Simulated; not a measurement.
# LiVS2: which magnetic order is lowest

Does LiVS2 prefer parallel or opposed moments?

Main program and level: unnamed code; PBE with U = 3.2 eV on V d; plane-wave spin-polarised DFT, collinear, PAW, self-consistent single point; PAW set soft_1.

### Step 1. Set-up

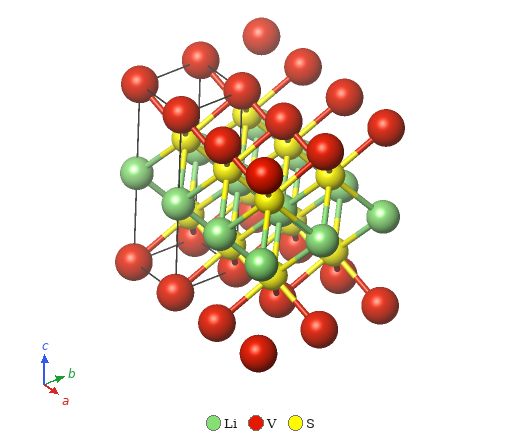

The starting structure, seen slightly off an axis (lithium green, vanadium red, sulfur yellow). 3×2×1 cells are drawn. Bonds to atoms that aren't drawn are left out. Some periodic images of atoms are drawn too.

### Step 2. Start 1: ferro +

The density is converged from the given moments; the state reached depends on that start.

All moments start parallel, the simplest order.

File input.yaml:

```yaml
crystal:
  lattice:
    - [3.3803, 0.0, 0.0]
    - [-1.69015, 2.9274256724, 0.0]
    - [0.0, 0.0, 6.1381]
  atoms:
    - { symbol: Li, position: [0.0, 0.0, 0.5] }
    - { symbol: V, position: [0.0, 0.0, 0.0], spin: 2.0 }
    - { symbol: S, position: [0.3333333333, 0.6666666667, 0.235] }
    - { symbol: S, position: [0.6666666667, 0.3333333333, 0.765] }
magnetization:
  spin_polarized: true
kpoints:
  mp_grid: { grid: [8, 8, 4] }
hamiltonian:
  xc: pbe
  hubbard:
    sites: [{ species: V, l: d, u_eff: 3.2 }]
    projectors: ortho-atomic
  pseudopotentials: { kind: paw, paw: { folder: soft_1 } }
scf:
  occupations: { method: fermi_dirac, width: 0.05 }
checkpoint:
  write: ground.run
  compress: false
  write_wavefunctions: false
  write_every: 100000
```

On the command line:

```bash
$ dft run input.yaml --threads 4 --pin off --max-ram 8192MiB --backend cpu --events-out ev --progress --plain --runs-dir out
```

Numbers of over 12 decimals in the logs are rounded to 6 here.

What it wrote:

```text
Engine: dft, x86_64-unknown-linux-gnu
Pseudopotentials: kind: paw
Pseudopotential: Li, paw, valence charge 3, recommended cutoff 420 eV (normal), soft_1/Li.paw
Pseudopotential: V, paw, valence charge 13, recommended cutoff 420 eV (normal), soft_1/V.paw
Pseudopotential: S, paw, valence charge 6, recommended cutoff 420 eV (normal), soft_1/S.paw
Functional definition: PBE
  parameter kappa = 0.804
  parameter beta = 0.066725
  exchange = pbe_x(kappa = kappa, mu = beta*pi^2/3)
  correlation = pbe_c(beta = beta)
Crystal: 4 atoms, lattice volume = 60.740 Å³
Basis set: ecut = 420 eV, 1185 PW (Γ)
Bands: 19, of which v1, the nominal top of the filled ones, is band 14 counted from 1 (13 counted from 0)
Symmetry: 12 space group operations
Space group: P-3m1 (ITA 164), of the structure as read, at distance tolerance 3.9e-5 Å
Magnetic group: BNS 164.85 (UNI 1315), of the structure as read, at distance tolerance 3.9e-5 Å
k-points: 35 of 256
Non-local potential: Li, projectors of the file, l = 0: 3, l = 1: 2, l = 2: 1
Non-local potential: V, projectors of the file, l = 0: 3, l = 1: 2, l = 2: 3, l = 3: 1
Non-local potential: S, projectors of the file, l = 0: 2, l = 1: 2, l = 2: 1
PAW form: soft (Blöchl's): semilocal exchange-correlation on the pseudo side does not see the compensation charge
PAW one-centre angular grid: Li, 110 points (default); XC on 96 Gauss nodes
PAW one-centre angular grid: V, 590 points (default); XC on 64 Gauss nodes
PAW one-centre angular grid: S, 110 points (default); XC on 64 Gauss nodes
Initial density: superposition of atomic densities (chi_scale 0.1, normalization cell, long waves kept (reshape's long-wave potential 0.01 eV rms))
Starting moments: Σ|m| = 2 μB on 1 of 4 sites
Initial wavefunctions: pseudopotential atomic-orbital guess
Functional: x = pbe(κ = 0.804, μ = 0.219515), c = pbe(β = 0.066725)
SCF iter   1: F=—  HF=-4922.529211 eV  |F-HF|=—  |Δ(HF+E_count)|=         —  Δρ=4.12e-2 (↑4.12e-2 ↓2.52e-2)  dr2=2.42e0  dr2_m=1.97e-1  M=2.017 μB ∫|m|=2.771 μB  β_m=1.00  ethr=3.10e-3  ⟨swp⟩=6.0  Hψ=7021  notcnv=0
preconditioner: auto → Kerker (q_TF=auto, 2.398 Å⁻¹)  [metal: Δε(μ)=0.007 eV  Ē_g=7.889 eV  σ=0.050 eV  W_gap=0.04  n_scr=22 (ndim 8)  ℏωp=20.2 eV  f_vac=0.000  D(μ)=4.25/eV (n_scr^D=36)]
spin=Collinear: Kerker preconditioning applied to the charge; magnetization (m = ρ↑ − ρ↓) channel mixes plain (no charge-response kernel on spin).
SCF iter   2: F=—  HF=-4922.693993 eV  |F-HF|=—  |Δ(HF+E_count)|=   1.65e-1  Δρ=1.34e-2 (↑1.28e-2 ↓1.34e-2)  dr2=3.46e-1  dr2_m=9.54e-3  M=2.000 μB ∫|m|=2.766 μB  β_m=0.30  ethr=3.10e-3  ⟨swp⟩=3.5  Hψ=3008  notcnv=0  defer=35
SCF iter   3: F=—  HF=-4922.787327 eV  |F-HF|=—  |Δ(HF+E_count)|=   9.33e-2  Δρ=9.96e-3 (↑9.96e-3 ↓8.99e-3)  dr2=1.47e-1  dr2_m=1.16e-2  M=2.000 μB ∫|m|=2.725 μB  β_m=0.30  ethr=1.23e-3  ⟨swp⟩=2.0  Hψ=1541  notcnv=0  defer=35
SCF iter   4: F=—  HF=-4922.848524 eV  |F-HF|=—  |Δ(HF+E_count)|=   6.12e-2  Δρ=7.89e-3 (↑7.89e-3 ↓3.87e-3)  dr2=3.18e-2  dr2_m=1.39e-2  M=2.000 μB ∫|m|=2.657 μB  β_m=0.30  ethr=5.25e-4  ⟨swp⟩=2.6  Hψ=2213  notcnv=0  defer=35
SCF iter   5: F=—  HF=-4922.901472 eV  |F-HF|=—  |Δ(HF+E_count)|=   5.29e-2  Δρ=4.86e-3 (↑4.86e-3 ↓3.24e-3)  dr2=4.12e-3  dr2_m=7.75e-3  M=2.000 μB ∫|m|=2.695 μB  β_m=1.00  ethr=1.13e-4  ⟨swp⟩=2.1  Hψ=1745  notcnv=0  defer=35
SCF iter   6: F=—  HF=-4922.949054 eV  |F-HF|=—  |Δ(HF+E_count)|=   4.76e-2  Δρ=4.46e-3 (↑4.46e-3 ↓9.52e-4)  dr2=4.27e-3  dr2_m=2.77e-3  M=2.000 μB ∫|m|=2.669 μB  β_m=0.30  ethr=1.47e-5  ⟨swp⟩=2.0  Hψ=2738  notcnv=0  defer=36
SCF iter   7: F=—  HF=-4922.987920 eV  |F-HF|=—  |Δ(HF+E_count)|=   3.89e-2  Δρ=4.76e-3 (↑4.76e-3 ↓2.22e-3)  dr2=1.84e-2  dr2_m=3.44e-3  M=2.001 μB ∫|m|=2.679 μB  β_m=1.00  ethr=1.47e-5  ⟨swp⟩=2.0  Hψ=2557  notcnv=0  defer=36
SCF iter   8: F=—  HF=-4923.020065 eV  |F-HF|=—  |Δ(HF+E_count)|=   3.21e-2  Δρ=4.77e-3 (↑4.77e-3 ↓1.21e-3)  dr2=5.50e-3  dr2_m=4.69e-3  M=2.000 μB ∫|m|=2.585 μB  β_m=0.30  ethr=1.47e-5  ⟨swp⟩=2.0  Hψ=2615  notcnv=0  defer=36
SCF iter   9: F=—  HF=-4923.059185 eV  |F-HF|=—  |Δ(HF+E_count)|=   3.91e-2  Δρ=6.04e-3 (↑6.04e-3 ↓2.09e-3)  dr2=1.47e-2  dr2_m=8.75e-3  M=2.000 μB ∫|m|=2.519 μB  β_m=0.30  ethr=1.47e-5  ⟨swp⟩=2.4  Hψ=2453  notcnv=0  defer=36
SCF iter  10: F=—  HF=-4923.099491 eV  |F-HF|=—  |Δ(HF+E_count)|=   4.03e-2  Δρ=4.64e-3 (↑4.64e-3 ↓3.31e-3)  dr2=2.79e-3  dr2_m=8.50e-3  M=2.000 μB ∫|m|=2.481 μB  β_m=0.30  ethr=1.47e-5  ⟨swp⟩=2.0  Hψ=2551  notcnv=0  defer=36
[...]
spin-set hold released at iteration 16 (site moments' squared step at or under half its running peak, from the soft ceiling on): the magnetisation degrees of freedom join the quasi-Newton model from the next iteration; the mixer history was flushed
SCF iter  17: F=—  HF=-4923.250727 eV  |F-HF|=—  |Δ(HF+E_count)|=   2.46e-3  Δρ=4.18e-3 (↑4.18e-3 ↓1.08e-3)  dr2=7.50e-3  dr2_m=1.91e-3  M=2.000 μB ∫|m|=2.274 μB  β_m=0.55  ethr=1.62e-6  ⟨swp⟩=2.4  Hψ=2603  notcnv=0  defer=36
SCF iter  18: F=—  HF=-4923.258496 eV  |F-HF|=—  |Δ(HF+E_count)|=   7.77e-3  Δρ=1.89e-3 (↑1.89e-3 ↓5.11e-4)  dr2=1.59e-3  dr2_m=5.43e-4  M=2.000 μB ∫|m|=2.242 μB  β_m=0.63  ethr=1.62e-6  ⟨swp⟩=2.3  Hψ=2690  notcnv=0  defer=36
SCF iter  19: F=—  HF=-4923.260542 eV  |F-HF|=—  |Δ(HF+E_count)|=   2.05e-3  Δρ=4.75e-4 (↑4.75e-4 ↓3.84e-4)  dr2=7.13e-5  dr2_m=6.19e-5  M=2.000 μB ∫|m|=2.221 μB  β_m=0.81  ethr=1.62e-6  ⟨swp⟩=2.0  Hψ=2348  notcnv=0  defer=36
SCF iter  20: F=—  HF=-4923.260739 eV  |F-HF|=—  |Δ(HF+E_count)|=   1.96e-4  Δρ=2.02e-4 (↑2.02e-4 ↓4.00e-5)  dr2=3.81e-5  dr2_m=5.58e-6  M=2.000 μB ∫|m|=2.211 μB  β_m=0.91  ethr=2.55e-7  ⟨swp⟩=2.0  Hψ=2378  notcnv=0  defer=36
SCF iter  21: F=—  HF=-4923.260746 eV  |F-HF|=—  |Δ(HF+E_count)|=   7.42e-6  Δρ=2.28e-5 (↑2.28e-5 ↓1.41e-5)  dr2=4.70e-7  dr2_m=9.38e-8  M=2.000 μB ∫|m|=2.208 μB  β_m=0.95  ethr=1.36e-7  ⟨swp⟩=2.5  Hψ=1980  notcnv=0  defer=36
SCF iter  22: F=-4923.260747 eV  HF=-4923.260747 eV  |F-HF|=2.42e-8  |Δ(HF+E_count)|=   3.79e-7  Δρ=6.22e-6 (↑6.22e-6 ↓5.33e-6)  dr2=8.09e-8  dr2_m=1.12e-9  M=2.000 μB ∫|m|=2.208 μB  ethr=3.57e-10  ⟨swp⟩=1.6  Hψ=4190  notcnv=0
SCF 1 converged in 22 iterations: F = -4923.260747 eV  dr2 = 8.09e-8
  greatest PAW one-centre occupation: 1.000 electrons in one spin orbital (limit 2), on the Li atom at site 0 (counted from 0), in its partial waves of l = 0
Symmetry: 4 space group operations
k-points: 78 of 256
Initial density: read from a saved state, or passed on in memory by an earlier SCF of this step, an earlier step, the calling program or the single point that the run made first
Starting moments: Σ|m| = 2 μB on 1 of 4 sites; this step starts from the density that it was given
Initial wavefunctions: those read from a saved state, or passed on in memory by an earlier step or the calling program
iter 1 solved again at ethr=2.92e-10 eV; its pass at ethr=3.57e-6 eV (dr2=8.17e-8 eV) is discarded
SCF iter   1: F=—  HF=-4923.260747 eV  |F-HF|=—  |Δ(HF+E_count)|=         —  Δρ=6.23e-6 (↑6.23e-6 ↓5.36e-6)  dr2=8.17e-8  dr2_m=1.10e-9  M=2.000 μB ∫|m|=2.208 μB  ethr=2.92e-10  ⟨swp⟩=1.0  Hψ=18580  notcnv=0
preconditioner: auto → Resta (q_TF=auto, 2.398 Å⁻¹)  ε∞=6.7  [insulator: Δε(μ)=0.570 eV  Ē_g=8.494 eV  σ=0.050 eV  W_gap=0.99  n_scr=22 (ndim 8)  ℏωp=20.2 eV  f_vac=0.000  D(μ)=0.00/eV (n_scr^D=0)  ε∞_Penn≈6.7]
spin=Collinear: Resta preconditioning applied to the charge; magnetization (m = ρ↑ − ρ↓) channel mixes plain (no charge-response kernel on spin).
SCF iter   2: F=—  HF=-4923.260747 eV  |F-HF|=—  |Δ(HF+E_count)|=   1.54e-7  Δρ=1.53e-5 (↑1.53e-5 ↓1.06e-5)  dr2=1.93e-7  dr2_m=1.90e-8  M=2.000 μB ∫|m|=2.208 μB  ethr=3.57e-6  ⟨swp⟩=1.0  Hψ=13961  notcnv=0
SCF iter   3: F=-4923.260747 eV  HF=-4923.260747 eV  |F-HF|=2.44e-8  |Δ(HF+E_count)|=   1.38e-7  Δρ=2.48e-6 (↑2.48e-6 ↓1.93e-6)  dr2=3.10e-8  dr2_m=1.09e-9  M=2.000 μB ∫|m|=2.208 μB  ethr=3.57e-10  ⟨swp⟩=1.0  Hψ=7556  notcnv=0
an SCF along what the orbitals of the run's state read of its open shells (or to have them read: on a GPU, or by another smearing), with 8 of the crystal's symmetry operations given up (78 k-points in place of 35), reached no lower state that the run goes on to. This is no proof of a minimum
SCF converged after 22 iterations
Magnetization: 2.0000 μB (15.0000 up, 13.0000 down)
Absolute magnetization: 2.2094 μB (∫|ρ↑−ρ↓|, with the PAW one-centre terms)
Spin contamination: 0.0329 ħ² per cell (⟨S²⟩ above its minimum at these occupations)
Per-site moments (μB) at R_I (Å): [(0.00288517, 1.047996), (1.760051, 1.001065), (-0.039266, 1.001065), (-0.039266, 1.001065)]
Free energy (F): -4923.260747 eV
Harris-Foulkes:  -4923.260747 eV  (|F-HF|=2.42e-8)
Internal energy: -4923.260712 eV  (E = F + TS)
E sigma→0 (E₀):  -4923.260729 eV
Entropy (-TS):   -0.000035 eV (-0.009 meV/atom)
Fermi energy:    8.838776 eV
--- Per-component energies (eV) ---
  E_band       = -300.774885
  E_kinetic    = 527.822883
  E_local      = -2065.923687  (includes V_loc(G=0)·N_el)
  E_nonlocal   = 131.119329
  E_hartree    = 841.377576
  E_xc         = -304.071815
  E_vxc        = -325.396452  (∫ρ·V_xc dr)
  E_hubbard    = 1.971645  (on-site DFT+U / exact-exchange correction)
  E_vhub       = -1.782972  (the Hubbard potential's part of the band-sum identity)
  E_paw        = -2367.279864  (= ΣΔE_a)
  E_vpaw       = -249.362153  (= ΣTr[D̂ρ^β])
  E_aug_tail   = 0.001275  (compensation charges beyond the density's cutoff)
  E_ewald      = -1688.278053
  E_smearing   = -0.000035  (= −TS)
  E_closure    = 0.000000  (closes the sum)
  Σ components = -4923.260747   (vs F -4923.260747, Δ=0.00e0)
Occupation matrices written to <dir>
```

Elapsed: 3 s, on 4 threads of AMD EPYC 9R45, shared host; peak memory 0.71 GiB; 11 s of CPU time.

Site moment by atom:

| atom | site moment (μB) |
| --- | --- |
| Li1 | 0.00 |
| V2 | 1.76 |
| S3 | -0.04 |
| S4 | -0.04 |

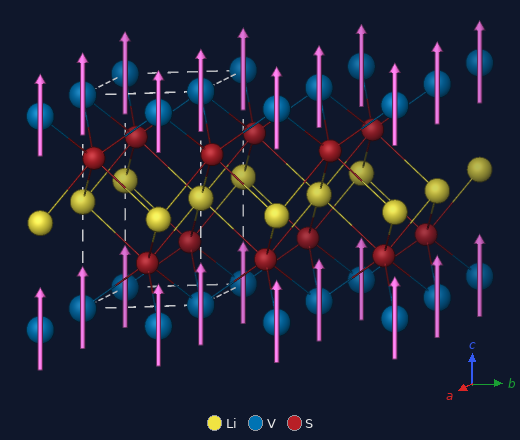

Site moment as arrows, the longest 1.76 μB. Up and down stand for the sign. Arrows give size and sign along the axis of quantisation, drawn up and down the page. Bonds to atoms that aren't drawn are left out. 2×3×1 cells are drawn. Some periodic images of atoms are drawn too.

The run ends ferromagnetic, with moments up to 1.76 μB.

### Step 3. Run 2 (antiferro q=(0,1/2,0) +−)

Wavevectors q are in fractions of the reciprocal vectors of the first cell as typed.

Opposed moments come next; the k mesh has the same density, so that energies compare.

To compare like with like, the orbital state of the lowest run so far is carried over.

This order needs a doubled cell of 8 atoms.

File input.yaml:

```yaml
crystal:
  lattice:
    - [3.3803, 0.0, 0.0]
    - [-3.3803, 5.8548513448, 0.0]
    - [0.0, 0.0, 6.1381]
  atoms:
    - { symbol: Li, position: [0.0, 0.0, 0.5] }
    - { symbol: Li, position: [0.0, 0.5, 0.5] }
    - { symbol: V, position: [0.0, 0.0, 0.0], spin: 2.0 }
    - { symbol: V, position: [0.0, 0.5, 0.0], spin: -2.0 }
    - { symbol: S, position: [0.3333333333, 0.3333333334, 0.235] }
    - { symbol: S, position: [0.3333333333, 0.8333333333, 0.235] }
    - { symbol: S, position: [0.6666666667, 0.1666666666, 0.765] }
    - { symbol: S, position: [0.6666666667, 0.6666666666, 0.765] }
magnetization:
  spin_polarized: true
kpoints:
  mp_grid: { grid: [8, 4, 4] }
hamiltonian:
  xc: pbe
  hubbard:
    occupation_matrices:
      a1_more:
        matrix:
          - [0.1533, 0.0, 0.0, 0.0, 0.0]
          - [0.0, 0.6056, 0.0, 0.0, -0.2965]
          - [0.0, 0.0, 0.6056, -0.2965, 0.0]
          - [0.0, 0.0, -0.2965, 0.7352, 0.0]
          - [0.0, -0.2965, 0.0, 0.0, 0.7352]
      a1_less:
        matrix:
          - [0.0839, 0.0, 0.0, 0.0, 0.0]
          - [0.0, 0.2092, 0.0, 0.0, 0.0913]
          - [0.0, 0.0, 0.2092, 0.0913, 0.0]
          - [0.0, 0.0, 0.0913, 0.121, 0.0]
          - [0.0, 0.0913, 0.0, 0.0, 0.121]
    sites:
      - { site: 2, l: d, u_eff: 3.2, starting_ns: [{ spin: up, occupation_matrix: a1_more }, { spin: down, occupation_matrix: a1_less }] }
      - { site: 3, l: d, u_eff: 3.2, starting_ns: [{ spin: up, occupation_matrix: a1_less }, { spin: down, occupation_matrix: a1_more }] }
    projectors: ortho-atomic
  pseudopotentials: { kind: paw, paw: { folder: soft_1 } }
scf:
  occupations: { method: fermi_dirac, width: 0.05 }
  lower_state_search: "off"
checkpoint:
  write: ground.run
  compress: false
  write_wavefunctions: false
  write_every: 100000
```

What it wrote:

```text
[...]
Crystal: 8 atoms, lattice volume = 121.480 Å³
Basis set: ecut = 420 eV, 2377 PW (Γ)
Bands: 38, of which v1, the nominal top of the filled ones, is band 28 counted from 1 (27 counted from 0)
Symmetry: 4 space group operations
[...]
k-points: 46 of 128
[...]
Starting moments: Σ|m| = 4 μB on 2 of 8 sites
Starting magnetic order: antiferromagnet; a translation exchanges its spin sublattices: spin-degenerate at every k-point
[...]
WARN: the translation (0, 0.5, 0) carries every atom to within crystal.symmetry.tolerance of an atom of its element with the starting moment reversed, but both spin channels are solved: site 4 translated lies 7.07e-11 (fractional; 2.93e-10 Å) from site 5 (counted from 0 in this solve's list of atoms, which can differ from the deck's where the deck declares a space group, asks for a supercell or sets defects), and one [...]
SCF iter   1: F=—  HF=-9846.160878 eV  |F-HF|=—  |Δ(HF+E_count)|=         —  Δρ=3.63e-2 (↑3.63e-2 ↓3.63e-2)  dr2=2.98e0  dr2_m=5.63e-1  M=0.000 μB ∫|m|=4.489 μB  β_m=1.00  ethr=3.10e-3  ⟨swp⟩=7.4  Hψ=16002  notcnv=0  defer=20
[...]
SCF iter  13: F=—  HF=-9846.571612 eV  |F-HF|=—  |Δ(HF+E_count)|=   9.62e-4  Δρ=1.07e-3 (↑1.07e-3 ↓1.07e-3)  dr2=1.38e-3  dr2_m=4.68e-4  M=0.000 μB ∫|m|=4.342 μB  β_m=0.30  ethr=1.14e-7  ⟨swp⟩=2.0  Hψ=5260  notcnv=0  defer=182
[...]
spin-set hold released at iteration 13 (site moments contracting): the magnetisation degrees of freedom join the quasi-Newton model from the next iteration; the mixer history was flushed
SCF iter  14: F=—  HF=-9846.572093 eV  |F-HF|=—  |Δ(HF+E_count)|=   4.81e-4  Δρ=8.83e-4 (↑8.83e-4 ↓8.83e-4)  dr2=7.70e-4  dr2_m=3.41e-4  M=-0.000 μB ∫|m|=4.340 μB  β_m=0.54  ethr=1.14e-7  ⟨swp⟩=2.0  Hψ=5924  notcnv=0  defer=182
[...]
SCF iter  25: F=-9846.582283 eV  HF=-9846.582283 eV  |F-HF|=1.18e-9  |Δ(HF+E_count)|=   1.00e-7  Δρ=1.58e-6 (↑1.49e-6 ↓1.58e-6)  dr2=5.63e-9  dr2_m=1.22e-9  M=0.000 μB ∫|m|=4.346 μB  ethr=4.78e-11  ⟨swp⟩=1.0  Hψ=9629  notcnv=0
SCF 1 converged in 25 iterations: F = -9846.582283 eV  dr2 = 5.63e-9
[...]
SCF converged after 25 iterations
Magnetization: 0.0000 μB (28.0000 up, 28.0000 down)
Absolute magnetization: 4.3427 μB (∫|ρ↑−ρ↓|, with the PAW one-centre terms)
[...]
Per-site moments (μB) at R_I (Å): [(0.000390863, 1.047996), (-0.000390889, 1.047996), (1.698615, 1.001065), (-1.698614, 1.001065), (0.017414, 1.001065), (-0.017415, 1.001065), (-0.017415, 1.001065), (0.017414, 1.001065)]
Free energy (F): -9846.582283 eV
[...]
Internal energy: -9846.582239 eV  (E = F + TS)
E sigma→0 (E₀):  -9846.582261 eV
Entropy (-TS):   -0.000045 eV (-0.006 meV/atom)
Fermi energy:    8.822090 eV
[...]
--- Specified on-site occupations, and those of the state reported ---
  electrons in the specified blocks: 7.1584 specified, 7.1644 found
  site 3 (l=d) ↓: largest change of an orbital's occupation 0.1939; electrons 2.8349 specified, 2.7976 found; spectral distance 0.0229
  site 2 (l=d) ↑: largest change of an orbital's occupation 0.1939; electrons 2.8349 specified, 2.7976 found; spectral distance 0.0229
[...]
Occupation matrices written to <dir>
```

The job ended after 4.7 s (4 threads; peak memory 0.73 GiB; 17 s of CPU time).

Site moment by atom:

| atom | site moment (μB) |
| --- | --- |
| Li1 | 0.00 |
| Li2 | 0.00 |
| V3 | 1.70 |
| V4 | -1.70 |
| S5 | 0.02 |
| S6 | -0.02 |
| S7 | -0.02 |
| S8 | 0.02 |

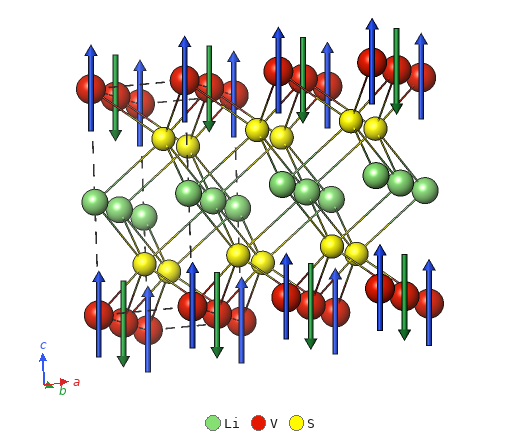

Site moment as arrows, the longest 1.70 μB. Up and down stand for the sign. Arrows give size and sign along the axis of quantisation, drawn up and down the page. The two directions have two colours. Bonds to atoms that aren't drawn are left out. 3×1×1 cells are drawn. Some periodic images of atoms are drawn too.

The run ends antiferromagnetic, with moments up to 1.70 μB, 7.60 meV an atom below the first run in free energy.

(Part 1 of 2 ends here.)

[Logs and program files are shortened in this print: banners, set-up blocks, solver, clock and traceback lines can be left out without a mark of their own.]

[Logs are printed without paths, hosts, clocks, repeated set-up lines and the standing remarks that a program may print on its own settings, such as how far it seeks lower states.]

[Hosts, paths, dates, database ids (printed as entryN), source tags and the programs' standing remarks are cut or masked in the printed files.]

[Where a cell is said to come from a database of computed structures, the database is the Materials Project.]
